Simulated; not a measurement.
**Pt: one change and its effect**

System: Pt (P-1, 8 atoms in the cell).
Method of the first run: DFT, PBE, plane waves, PAW, no spin polarisation.

The structure derives from an entry of the Crystallography Open Database. Text and figures count atoms from 1; the logs count them from 0 in places.

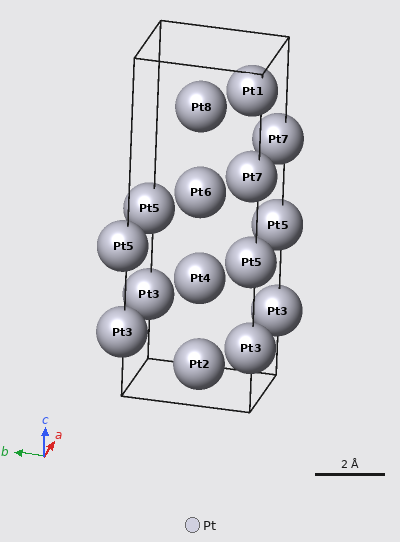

Fig. 1: The structure as given in the input (spheres-only view of the cell of the calculation, set on other vectors, seen at an oblique angle; atoms are numbered from 1 in the order of the input). An atom can appear more than once, as a periodic image.

**Input file, the first run**
```yaml
crystal:
  lattice:
    - [3.9158, 0.0, 0.0]
    - [0.0, 1.9579, -1.9579]
    - [0.39158, 7.63581, 8.02739]
  atoms:
    - { symbol: Pt, position: [-0.09375, 0.09375, 0.9375] }
    - { symbol: Pt, position: [0.49375, 0.50625, 0.0625] }
    - { symbol: Pt, position: [-0.01875, 0.01875, 0.1875] }
    - { symbol: Pt, position: [0.46875, 0.53125, 0.3125] }
    - { symbol: Pt, position: [-0.04375, 0.04375, 0.4375] }
    - { symbol: Pt, position: [0.44375, 0.55625, 0.5625] }
    - { symbol: Pt, position: [-0.06875, 0.06875, 0.6875] }
    - { symbol: Pt, position: [0.41875, 0.58125, 0.8125] }
basis:
  ecutwfc: 420
kpoints:
  mp_grid: { grid: [12, 17, 5] }
hamiltonian:
  xc: pbe
scf:
  occupations: { method: gaussian, width: 0.15 }
  mixing: { preconditioner: ldos }
output:
  forces: true
  eigenvalues: true
  stress: true
```

Command:
```bash
dft run input.yaml --threads 2 --pin off --max-ram 5120MiB --backend cpu --events-out ev --progress --plain --runs-dir out
```

Hardware: 2 threads of Intel Xeon (Granite Rapids), 64 GiB of memory available, shared host.

**Output, shortened to warnings, some set-up lines, iterations and results (the first run)**
```
Basis set: ecut = 420 eV, 2345 PW (Γ), exchange–correlation on 54×40×150 points (8 copies of the dense FFT grid, shifted against one another)
Symmetry: 2 space group operations
k-points: 511 of 1020
Initial density: superposition of atomic densities (neutral atoms: chi_scale 0, normalization atom), corrected by the library's trained network
[...]
SCF iter   1: F=—  HF=-100183.351070 eV  |F-HF|=—  |Δ(HF+E_count)|=         —  Δρ=4.98e-3  dr2=1.51e-2  ethr=1.77e-3  ⟨swp⟩=5.2  Hψ=150142  notcnv=0  defer=960
SCF iter   2: F=—  HF=-100183.358990 eV  |F-HF|=—  |Δ(HF+E_count)|=   7.92e-3  Δρ=1.56e-3  dr2=2.47e-3  ethr=1.05e-5  ⟨swp⟩=2.9  Hψ=96485  notcnv=0  defer=966
SCF iter   3: F=—  HF=-100183.358520 eV  |F-HF|=—  |Δ(HF+E_count)|=   4.70e-4  Δρ=6.24e-4  dr2=7.68e-4  ethr=1.71e-6  ⟨swp⟩=2.0  Hψ=74226  notcnv=0  defer=966
SCF iter   4: F=—  HF=-100183.358406 eV  |F-HF|=—  |Δ(HF+E_count)|=   1.14e-4  Δρ=3.40e-4  dr2=1.73e-4  ethr=5.34e-7  ⟨swp⟩=2.0  Hψ=60086  notcnv=0  defer=966
SCF iter   5: F=—  HF=-100183.358386 eV  |F-HF|=—  |Δ(HF+E_count)|=   1.96e-5  Δρ=1.05e-4  dr2=3.90e-5  ethr=1.20e-7  ⟨swp⟩=2.4  Hψ=60297  notcnv=0  defer=966
SCF iter   6: F=—  HF=-100183.358355 eV  |F-HF|=—  |Δ(HF+E_count)|=   3.10e-5  Δρ=3.47e-5  dr2=2.26e-6  ethr=2.71e-8  ⟨swp⟩=2.3  Hψ=60855  notcnv=0  defer=966
SCF iter   7: F=—  HF=-100183.358355 eV  |F-HF|=—  |Δ(HF+E_count)|=   1.77e-7  Δρ=1.26e-5  dr2=4.30e-7  ethr=1.57e-9  ⟨swp⟩=2.5  Hψ=59515  notcnv=0  defer=966
SCF iter   8: F=-100183.358355 eV  HF=-100183.358355 eV  |F-HF|=5.16e-8  |Δ(HF+E_count)|=   1.93e-8  Δρ=4.10e-6  dr2=5.53e-8  ethr=6.94e-11  ⟨swp⟩=8.9  Hψ=167308  notcnv=0
SCF 1 converged in 8 iterations: F = -100183.358355 eV  dr2 = 5.53e-8
SCF converged after 8 iterations
Free energy (F): -100183.358355 eV
Harris-Foulkes:  -100183.358355 eV  (|F-HF|=5.16e-8)
Internal energy: -100183.206184 eV  (E = F + TS)
E sigma→0 (E₀):  -100183.282269 eV
Entropy (-TS):   -0.152171 eV (-19.021 meV/atom)
Fermi energy:    23.561555 eV
--- Per-component energies (eV) ---
  E_band       = -1011.057756
  E_kinetic    = 5112.439510
  E_local      = -11720.309322  (includes V_loc(G=0)·N_el)
  E_nonlocal   = 1599.028808
  E_hartree    = 4367.954420
  E_xc         = -2098.823892
  E_vxc        = -2428.967704  (∫ρ·V_xc dr)
  E_paw        = -75632.946080  (= ΣΔE_a)
  E_vpaw       = -2309.158650  (= ΣTr[D̂ρ^β])
  E_aug_tail   = 0.001560  (compensation charges beyond the density's cutoff)
  E_ewald      = -21810.551189
  E_smearing   = -0.152171  (= −TS)
  E_closure    = 0.000000  (closes the sum)
  Σ components = -100183.358355   (vs F -100183.358355, Δ=0.00e0)
--- Forces (eV/Å), atoms counted from 1 ---
  atom   1  Pt     3.38109012    -2.49029453    -0.17956844
  atom   2  Pt    -3.38109012     2.49029453     0.17956844
  atom   3  Pt     0.29916290    -0.10505046     0.01481852
  atom   4  Pt    -0.00740808     0.02250437     0.00458220
  atom   5  Pt    -0.02239204     0.03361614     0.00700148
  atom   6  Pt     0.02239204    -0.03361614    -0.00700148
  atom   7  Pt     0.00740808    -0.02250437    -0.00458220
  atom   8  Pt    -0.29916290     0.10505046    -0.01481852
  max |Σ_I F_I| component: 0.00e0 eV/Å
--- Stress (GPa, compression-positive) ---
       16.534042      -6.387897      -1.250282
       -6.387897      17.693138       0.287961
       -1.250281       0.287961      11.612409
  P = ⅓ Tr σ = 15.2799 GPa (152.799 kbar)
```

The input of the second run differs as follows (lines with − go, lines with + come):
```diff
-  mixing: { preconditioner: ldos }
```

Predict how the results change.

Both reach the same energy, so the change doesn't alter the result. The SCF takes 7 iterations against 8.

**Output, shortened to warnings, some set-up lines, iterations and results (the second run)**
```
Basis set: ecut = 420 eV, 2345 PW (Γ), exchange–correlation on 54×40×150 points (8 copies of the dense FFT grid, shifted against one another)
Symmetry: 2 space group operations
k-points: 511 of 1020
Initial density: superposition of atomic densities (neutral atoms: chi_scale 0, normalization atom), corrected by the library's trained network
[...]
SCF iter   1: F=—  HF=-100183.351070 eV  |F-HF|=—  |Δ(HF+E_count)|=         —  Δρ=4.98e-3  dr2=1.51e-2  ethr=1.77e-3  ⟨swp⟩=5.2  Hψ=150142  notcnv=0  defer=960
SCF iter   2: F=—  HF=-100183.357271 eV  |F-HF|=—  |Δ(HF+E_count)|=   6.20e-3  Δρ=2.62e-3  dr2=4.68e-3  ethr=1.05e-5  ⟨swp⟩=1.9  Hψ=60254  notcnv=0  defer=959
SCF iter   3: F=—  HF=-100183.358374 eV  |F-HF|=—  |Δ(HF+E_count)|=   1.10e-3  Δρ=2.64e-4  dr2=1.63e-4  ethr=3.25e-6  ⟨swp⟩=1.2  Hψ=45504  notcnv=0  defer=959
SCF iter   4: F=—  HF=-100183.358384 eV  |F-HF|=—  |Δ(HF+E_count)|=   9.17e-6  Δρ=6.72e-5  dr2=3.07e-5  ethr=1.14e-7  ⟨swp⟩=1.0  Hψ=41868  notcnv=0  defer=959
SCF iter   5: F=—  HF=-100183.358355 eV  |F-HF|=—  |Δ(HF+E_count)|=   2.86e-5  Δρ=2.39e-5  dr2=2.14e-6  ethr=2.13e-8  ⟨swp⟩=1.0  Hψ=41313  notcnv=0  defer=959
SCF iter   6: F=—  HF=-100183.358355 eV  |F-HF|=—  |Δ(HF+E_count)|=   1.98e-8  Δρ=5.19e-6  dr2=1.65e-7  ethr=1.49e-9  ⟨swp⟩=1.2  Hψ=42004  notcnv=0  defer=959
SCF iter   7: F=-100183.358355 eV  HF=-100183.358355 eV  |F-HF|=4.67e-9  |Δ(HF+E_count)|=   1.63e-9  Δρ=1.65e-6  dr2=6.82e-9  ethr=6.94e-11  ⟨swp⟩=7.9  Hψ=148617  notcnv=0
SCF 1 converged in 7 iterations: F = -100183.358355 eV  dr2 = 6.82e-9
SCF converged after 7 iterations
Free energy (F): -100183.358355 eV
Harris-Foulkes:  -100183.358355 eV  (|F-HF|=4.67e-9)
Internal energy: -100183.206183 eV  (E = F + TS)
E sigma→0 (E₀):  -100183.282269 eV
Entropy (-TS):   -0.152172 eV (-19.022 meV/atom)
Fermi energy:    23.561557 eV
--- Per-component energies (eV) ---
  E_band       = -1011.057457
  E_kinetic    = 5112.439336
  E_local      = -11720.308411  (includes V_loc(G=0)·N_el)
  E_nonlocal   = 1599.028548
  E_hartree    = 4367.953795
  E_xc         = -2098.823888
  E_vxc        = -2428.967703  (∫ρ·V_xc dr)
  E_paw        = -75632.945935  (= ΣΔE_a)
  E_vpaw       = -2309.158874  (= ΣTr[D̂ρ^β])
  E_aug_tail   = 0.001560  (compensation charges beyond the density's cutoff)
  E_ewald      = -21810.551189
  E_smearing   = -0.152172  (= −TS)
  E_closure    = -0.000000  (closes the sum)
  Σ components = -100183.358355   (vs F -100183.358355, Δ=0.00e0)
--- Forces (eV/Å), atoms counted from 1 ---
  atom   1  Pt     3.38113284    -2.49031233    -0.17957782
  atom   2  Pt    -3.38113284     2.49031233     0.17957782
  atom   3  Pt     0.29917232    -0.10504102     0.01483167
  atom   4  Pt    -0.00740613     0.02251774     0.00459656
  atom   5  Pt    -0.02238878     0.03361680     0.00700310
  atom   6  Pt     0.02238878    -0.03361680    -0.00700310
  atom   7  Pt     0.00740613    -0.02251774    -0.00459656
  atom   8  Pt    -0.29917232     0.10504102    -0.01483167
  max |Σ_I F_I| component: 0.00e0 eV/Å
--- Stress (GPa, compression-positive) ---
       16.534007      -6.387913      -1.250297
       -6.387913      17.693097       0.287977
       -1.250297       0.287977      11.612449
  P = ⅓ Tr σ = 15.2799 GPa (152.799 kbar)
```

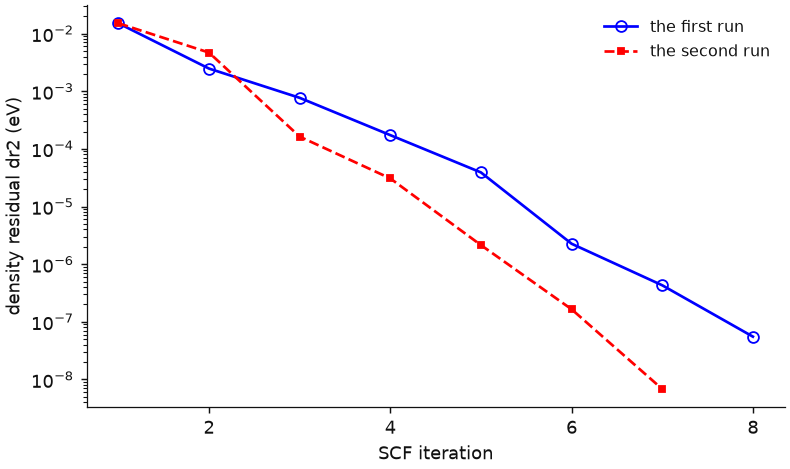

Fig. 2: Convergence of the two runs: density residual dr2 against the SCF iteration. The first run takes 8 iterations in all, and the second run takes 7.

**The two runs side by side**

| quantity | the first run | the second run |
| --- | --- | --- |
| outcome | converged | converged |
| free energy per atom (eV) | −12522.9198 | −12522.9198 |
| energy per atom, smearing taken to zero (eV) | −12522.9103 | −12522.9103 |
| gap on the mesh (eV) | 0.00 | 0.00 |
| pressure (GPa) | 15.28 | 15.28 |
| largest force (eV/Å) | 4.203 | 4.203 |
| SCF iterations | 8 | 7 |
| irreducible k-points | 511 | 511 |
| plane waves at Γ | 2345 | 2345 |
| wall time (shared host) | 63 s | 51 s |

For both runs: Spin–orbit coupling is left out, which matters for Pt. The cell is under a pressure of 15.3 GPa at this level, so it is not at its equilibrium volume.
